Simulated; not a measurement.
# Run report: AgSi4, geometry relaxation (part 1 of 3)

The run: geometry relaxation of AgSi4 (slab, 5 atoms in the cell). Method and program: DFT PBE, scalar-relativistic, plane waves, PAW, PAW set soft_1, spin-polarised.

The structure derives from an entry of the Crystallography Open Database. The input holds or restrains some coordinates. Forces given for the steps count only the free coordinates.

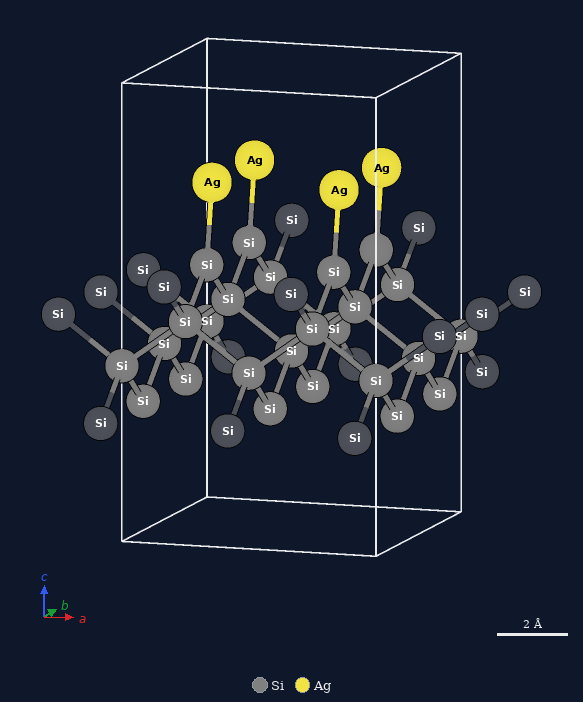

**Figure 1.** The starting structure (ball-and-stick view of the 2 × 2 repeat of the cell, with the vacuum cut short, seen slightly off an axis; neighbours outside the cell are drawn fainter). An atom can appear more than once, as a periodic image. Near neighbours in the periodic cell (some may lie outside the picture): Si has 2 Si at 2.37 Å; Si has 4 Si at 2.35 to 2.39 Å; Si has 1 Ag at 2.38 Å and 2 Si at 2.35 Å; Ag has 1 Si at 2.38 Å.

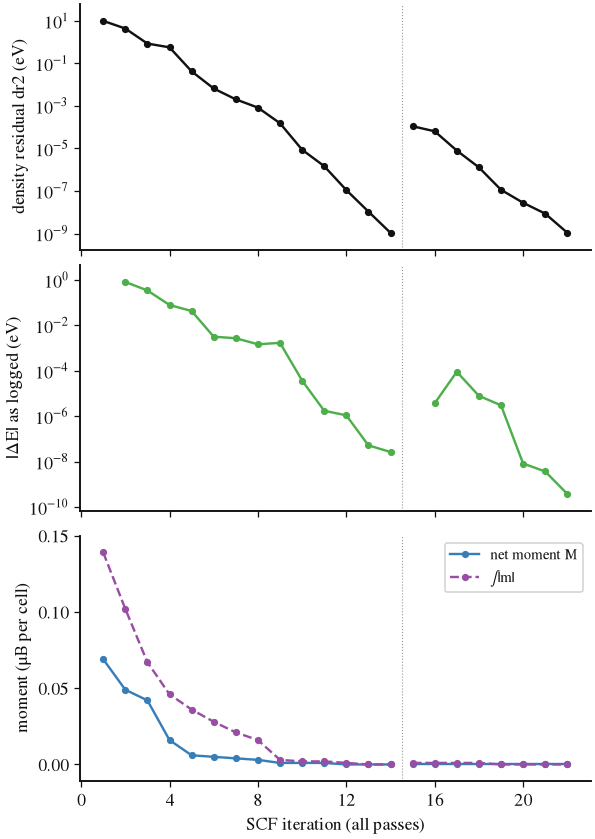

**Figure 2.** Convergence of the self-consistent field: density residual dr2, size of the energy change and magnetic moment against the SCF iteration. The dotted lines part the SCF passes of the relaxation: geometry steps, rejected trials and re-solves on a re-selected basis. The passes take 14 and 8 iterations. The net moment stays at 0.0 μB per cell, and ∫|m| falls to zero.

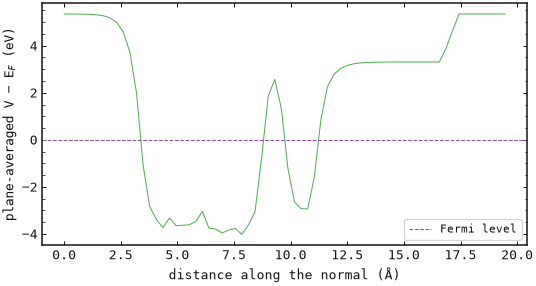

**Figure 3.** Plane average of the electrostatic potential energy of an electron across the cell, from the Fermi level. The vacuum level lies 3.31 eV above the Fermi level on the upper side and 5.35 eV on the lower.

The input and output of the run follow.

### Input
```yaml
crystal:
  lattice:
    - [3.8675357018, 0.0, 0.0]
    - [0.0, 3.8675357018, 0.0]
    - [0.0, 0.0, 19.6115149105]
  atoms:
    - { symbol: Si, position: [0.0, 0.5, 0.203961806] }
    - { symbol: Si, position: [0.0, 0.0, 0.273685148] }
    - { symbol: Si, position: [0.5, 0.0, 0.3452315356] }
    - { symbol: Si, position: [0.5, 0.5, 0.4136098077] }
    - { symbol: Ag, position: [0.5, 0.625, 0.5326281222], spin: 1.0 }
basis:
  ecutwfc: 420
kpoints:
  mp_grid: { grid: [7, 7, 1] }
hamiltonian:
  xc: pbe
  pseudopotentials: { kind: paw, paw: { folder: soft_1 } }
scf:
  occupations: { method: gaussian, width: 0.05 }
output:
  forces: true
  eigenvalues: true
  populations: true
magnetization:
  spin_polarized: true
relax:
  adjacent_minimum: "off"
  f_tol: 0.025
  max_steps: 16
  constraints: [{ sites: [0, 1, 2, 3] }, { sites: [4], fix: xy }]
efield:
  axis: 3
  dipole_correction: true
  ramp_width: 0.04
```

Command:
```bash
dft run input.yaml --threads 1 --pin off --max-ram 3072MiB --backend cpu --events-out ev --progress --plain --runs-dir out
```

### The program's output
```
Engine: dft, aarch64-unknown-linux-gnu
Pseudopotentials: kind: paw
Pseudopotential: Si, paw, valence charge 4, recommended cutoff 420 eV (normal), [file]
Pseudopotential: Ag, paw, valence charge 19, recommended cutoff 420 eV (normal), [file]
Functional definition: PBE
  parameter kappa = 0.804
  parameter beta = 0.06672455060314922
  exchange = pbe_x(kappa = kappa, mu = beta*pi^2/3)
  correlation = pbe_c(beta = beta)
Crystal: 5 atoms, lattice volume = 293.346 Å³
Basis set: ecut = 420 eV, 5801 PW (Γ), exchange–correlation on 54×54×270 points (8 copies of the dense FFT grid, shifted against one another)
Bands: 23, of which v1, the nominal top of the filled ones, is band 18 counted from 1 (17 counted from 0)
Symmetry: 2 space group operations
k-points: 16 of 49 (time reversal used)
Non-local potential: Si, projectors of the file, l = 0: 2, l = 1: 2, l = 2: 1
Non-local potential: Ag, projectors of the file, l = 0: 3, l = 1: 2, l = 2: 2, l = 3: 1
PAW form: soft (Blöchl's): semilocal exchange-correlation on the pseudo side does not see the compensation charge
PAW one-centre angular grid: Si, 110 points (default); XC on 64 Gauss nodes
PAW one-centre angular grid: Ag, 590 points (default); XC on 64 Gauss nodes
Initial density: superposition of atomic densities (neutral atoms: chi_scale 0, normalization atom)
Starting moments: Σ|m| = 1 μB on 1 of 5 sites
Initial wavefunctions: pseudopotential atomic-orbital guess
Functional: x = pbe(κ = 0.804, μ = 0.2195149727645171), c = pbe(β = 0.06672455060314922)
```

Run time: the PBE relaxation behind this (5 atoms in its input) took 55 s of wall time on one thread of Arm Neoverse V2, with a peak memory of 0.53 GiB. The host was shared, so the time is rough. The program was a development build.
